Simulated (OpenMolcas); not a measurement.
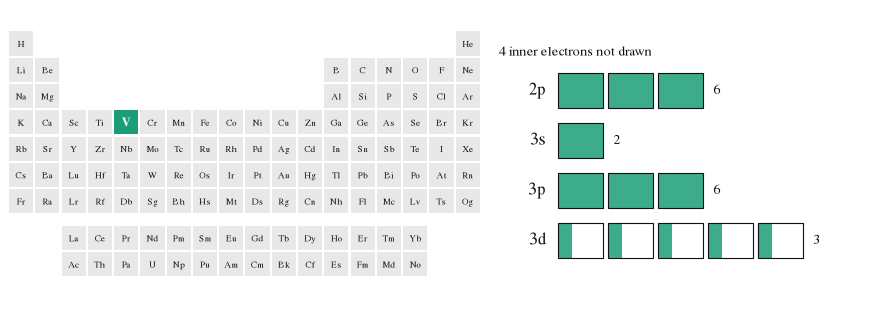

**Figure 1.** Left, the place of vanadium in the periodic table; right, the outer shells of the leading configuration of the lowest level: a box for each of the 2l + 1 orbitals, shaded by the share of the shell that is filled, with the electron count at the right.

# V²⁺: multiconfigurational calculation (part 1 of 2)

V²⁺, among 3 point charges of −1.5 e at 2.09 Å, trigonal planar (D3h), whose field is part of the energies. Computed at this level: state-averaged CASSCF, active space 3 electrons in the shell 3d, basis ANO-RCC-VDZP, DKH2 scalar Hamiltonian, spin-orbit coupling by RASSI with atomic mean-field integrals (OpenMolcas).

Input file:
```
&GATEWAY
Coord
1

V 0.0 0.0 0.0
Basis=ANO-RCC-VDZP
Group=NoSym
NoMove
AngMom=0.0 0.0 0.0
AMFI
XField
3 Angstrom 0
2.090000 0.000000 0.000000 -1.500000
-1.045000 1.809993 0.000000 -1.500000
-1.045000 -1.809993 0.000000 -1.500000
&SEWARD
&RASSCF
FileOrb=start.orb
Symmetry=1
Spin=4
nActEl=3 0 0
Inactive=9
Ras2=5
CIRoot=10 10 1
SDav=10
CIMx=300
Iter=120 100
PrWF=0.3
OrbListing=Nothing
MaxOrb=0
>>> COPY $Project.JobIph JOB001
&RASSCF
FileOrb=start.orb
Symmetry=1
Spin=2
nActEl=3 0 0
Inactive=9
Ras2=5
CIRoot=40 40 1
SDav=40
CIMx=300
Iter=120 100
PrWF=0.3
OrbListing=Nothing
MaxOrb=0
>>> COPY $Project.JobIph JOB002
&RASSI
NrOfJobIphs=2 10 40
1 2 3 4 5 6 7 8 9 10
1 2 3 4 5 6 7 8 9 10 11 12 13 14 15 16 17 18 19 20 21 22 23 24 25 26 27
28 29 30 31 32 33 34 35 36 37 38 39 40
IphNames
JOB001
JOB002
EJob
SpinOrbit
DIPRint=1.0
SOCoupling=1000.0
Subsets=2
Property=9
'ANGMOM' 1 'ANGMOM' 2 'ANGMOM' 3 'MLTPL  1' 1 'MLTPL  1' 2 'MLTPL  1' 3
'AMFI' 1 'AMFI' 2 'AMFI' 3
SOProperty=3
'ANGMOM' 1 'ANGMOM' 2 'ANGMOM' 3
```

The file start.orb holds starting orbitals from an earlier step. A driver script formed the levels outside the program, from RASSI's spin-orbit matrix and the active-space energies, averaged over the components of each term or state.

Command:
```bash
OMP_NUM_THREADS=1 MOLCAS_MEM=1689 MOLCAS_PROJECT=a pymolcas a.inp > a.log  # once for each step of the input, in one work folder
```

The program's output (extracts):
```
--- SEWARD ---
Basis set label: V.ANO-RCC...5S4P2D1F.

      Electronic valence basis set:
      ------------------
      Associated Effective Charge  23.000000 au
      Associated Actual Charge     23.000000 au
      Nuclear Model: Point charge

      Shell  nPrim  nBasis  Cartesian Spherical Contaminant
         s      21       5        X
         p      15       4        X
         d      10       2                 X
         f       6       1                 X
                  Relativistic Douglas-Kroll-Hess integrals:
                    - DKH order of Hamiltonian: 2
                    - DKH order of Properties : 0
                  Atomic mean-field integrals
--- RASSCF ---
Wave function specifications:
      -----------------------------

      Number of closed shell electrons          18
      Number of electrons in active shells       3
      Max number of holes in RAS1 space          0
      Max nr of electrons in RAS3 space          0
      Number of inactive orbitals                9
      Number of active orbitals                  5
      Number of secondary orbitals              20
      Spin quantum number                      1.5
      State symmetry                             1
Orbital specifications:
      -----------------------

      Symmetry species                           1
                                                 a
      Frozen orbitals                            0
      Inactive orbitals                          9
      Active orbitals                            5
      RAS1 orbitals                              0
      RAS2 orbitals                              5
      RAS3 orbitals                              0
      Secondary orbitals                        20
      Deleted orbitals                           0
      Number of basis functions                 34
      Number of CSFs                            10
      Number of root(s) required                10
      Iter CI   SX   CI       RASSCF       Energy    max ROT     max BLB   max BLB  Level Ln srch  Step   QN
          iter iter root      energy       change     param      element    value   shift minimum  type update
 Nr of preliminary CI iterations:   1
        1   1    8    0  -949.63273431    0.00E+00  -1.15E-01*   8  21 1 -1.34E-01*  0.45   0.00    SX    NO
        2   1    8    0  -949.68278224   -5.00E-02* -5.27E-02    9  22 1  8.28E-02*  0.56   0.00    SX    NO
        3   1    7    0  -949.68788452   -5.10E-03*  2.95E-02   12  15 1 -1.09E-02*  0.53   0.00    SX    NO
        4   1    6    0  -949.68890721   -1.02E-03* -1.93E-02   12  15 1 -6.97E-03*  0.54   0.00    SX    NO
        5   1    6    0  -949.68924296   -3.36E-04* -2.71E-02   12  15 1 -4.48E-03*  0.54   2.50    LS   YES
        6   1    7    0  -949.68944101   -1.98E-04* -7.32E-03    9  22 1 -6.48E-03*  0.53   1.12    QN   YES
        7   1    5    0  -949.68947838   -3.74E-05* -2.97E-03    9  22 1 -1.05E-03*  0.53   1.27    QN   YES
        8   1    5    0  -949.68948556   -7.17E-06* -5.67E-04   12  25 1 -2.20E-04*  0.53   1.23    QN   YES
        9   1    5    0  -949.68948604   -4.85E-07* -1.25E-04    9  22 1  1.02E-04*  0.53   1.12    QN   YES
       10   1    4    0  -949.68948607   -2.73E-08*  5.12E-05    9  22 1  3.21E-05   0.53   1.41    QN   YES
       11   1    4    0  -949.68948607   -4.52E-09  -7.73E-06    9  19 1 -6.23E-06   0.53   1.10    QN   YES
      Convergence after 11 iterations
       12   1    4    0  -949.68948607   -1.26E-10  -7.73E-06    9  19 1 -1.54E-06   0.53   1.10    QN   YES
      Natural orbitals and occupation numbers for root  1
      sym 1:   0.500000   0.500000   1.000000   0.500000   0.500000
      Natural orbitals and occupation numbers for root  2
      sym 1:   0.500000   0.500000   1.000000   0.500000   0.500000
      Natural orbitals and occupation numbers for root  3
      sym 1:   0.753027   0.246973   1.000000   0.753027   0.246973
::    RASSCF root number  1 Total energy:   -949.72141970
::    RASSCF root number  2 Total energy:   -949.72136645
::    RASSCF root number  3 Total energy:   -949.71835578
::    RASSCF root number  4 Total energy:   -949.70813369
::    RASSCF root number  5 Total energy:   -949.70813369
::    RASSCF root number  6 Total energy:   -949.70810378
::    RASSCF root number  7 Total energy:   -949.70810378
::    RASSCF root number  8 Total energy:   -949.65738729
::    RASSCF root number  9 Total energy:   -949.62192829
::    RASSCF root number 10 Total energy:   -949.62192829
--- RASSCF ---
Wave function specifications:
      -----------------------------

      Number of closed shell electrons          18
      Number of electrons in active shells       3
      Max number of holes in RAS1 space          0
      Max nr of electrons in RAS3 space          0
      Number of inactive orbitals                9
      Number of active orbitals                  5
      Number of secondary orbitals              20
      Spin quantum number                      0.5
      State symmetry                             1
Orbital specifications:
      -----------------------

      Symmetry species                           1
                                                 a
      Frozen orbitals                            0
      Inactive orbitals                          9
      Active orbitals                            5
      RAS1 orbitals                              0
      RAS2 orbitals                              5
      RAS3 orbitals                              0
      Secondary orbitals                        20
      Deleted orbitals                           0
      Number of basis functions                 34
      Number of CSFs                            40
      Number of root(s) required                40
      Iter CI   SX   CI       RASSCF       Energy    max ROT     max BLB   max BLB  Level Ln srch  Step   QN
          iter iter root      energy       change     param      element    value   shift minimum  type update
 Nr of preliminary CI iterations:   1
        1   1    7    0  -949.59587619    0.00E+00  -1.64E-02   14  27 1 -1.19E-02*  0.52   0.00    SX    NO
        2   1    7    0  -949.59701524   -1.14E-03* -3.62E-03    7  22 1 -1.34E-02*  0.50   0.00    SX    NO
        3   1    6    0  -949.59715974   -1.44E-04* -2.72E-03    7  22 1 -2.05E-03*  0.50   0.00    SX    NO
        4   1    6    0  -949.59718528   -2.55E-05* -1.53E-03    8  20 1 -1.52E-03*  0.50   0.00    SX    NO
        5   1    6    0  -949.59719125   -5.96E-06* -1.58E-03    8  20 1 -4.72E-04*  0.50   2.04    LS   YES
        6   1    5    0  -949.59719334   -2.10E-06* -5.46E-04    7  22 1  6.31E-04*  0.50   1.01    QN   YES
        7   1    5    0  -949.59719377   -4.27E-07* -4.20E-04    7  22 1  7.36E-05   0.50   1.38    QN   YES
        8   1    5    0  -949.59719390   -1.33E-07* -1.00E-04    9  21 1 -4.86E-05   0.50   1.21    QN   YES
        9   1    4    0  -949.59719392   -1.08E-08*  3.64E-05    8  20 1 -1.80E-05   0.50   1.26    QN   YES
       10   1    4    0  -949.59719392   -1.70E-09   1.59E-05   14  17 1 -3.68E-06   0.50   1.35    QN   YES
      Convergence after 10 iterations
       11   1    4    0  -949.59719392   -2.45E-10   1.59E-05    9  21 1  1.26E-06   0.50   1.35    QN   YES
      Natural orbitals and occupation numbers for root  1
      sym 1:   0.280949   0.750123   1.389261   0.305143   0.274523
      Natural orbitals and occupation numbers for root  2
      sym 1:   0.280949   1.389232   0.306165   0.750123   0.273531
      Natural orbitals and occupation numbers for root  3
      sym 1:   0.097213   0.937446   0.930683   0.937445   0.097213
::    RASSCF root number  1 Total energy:   -949.65775875
::    RASSCF root number  2 Total energy:   -949.65775875
::    RASSCF root number  3 Total energy:   -949.65663095
::    RASSCF root number  4 Total energy:   -949.65627434
::    RASSCF root number  5 Total energy:   -949.65627434
::    RASSCF root number  6 Total energy:   -949.65343120
::    RASSCF root number  7 Total energy:   -949.65142543
::    RASSCF root number  8 Total energy:   -949.65137268
::    RASSCF root number  9 Total energy:   -949.65017664
::    RASSCF root number 10 Total energy:   -949.65017664
::    RASSCF root number 11 Total energy:   -949.64529679
::    RASSCF root number 12 Total energy:   -949.64529679
::    RASSCF root number 13 Total energy:   -949.64016292
::    RASSCF root number 14 Total energy:   -949.64016292
::    RASSCF root number 15 Total energy:   -949.63850877
::    RASSCF root number 16 Total energy:   -949.63850877
::    RASSCF root number 17 Total energy:   -949.62596548
::    RASSCF root number 18 Total energy:   -949.62596548
::    RASSCF root number 19 Total energy:   -949.62454203
::    RASSCF root number 20 Total energy:   -949.62430924
::    RASSCF root number 21 Total energy:   -949.61760868
::    RASSCF root number 22 Total energy:   -949.60741642
::    RASSCF root number 23 Total energy:   -949.60741642
::    RASSCF root number 24 Total energy:   -949.60427214
::    RASSCF root number 25 Total energy:   -949.60427214
::    RASSCF root number 26 Total energy:   -949.60365074
::    RASSCF root number 27 Total energy:   -949.58647610
::    RASSCF root number 28 Total energy:   -949.58647610
::    RASSCF root number 29 Total energy:   -949.56024331
::    RASSCF root number 30 Total energy:   -949.55765363
```

(Continued in part 2.) Outcome of the run: converged.

The OpenMolcas run behind this took 11 s of wall time on one thread of Arm Neoverse V1. The host was shared with other jobs, which can slow a run.
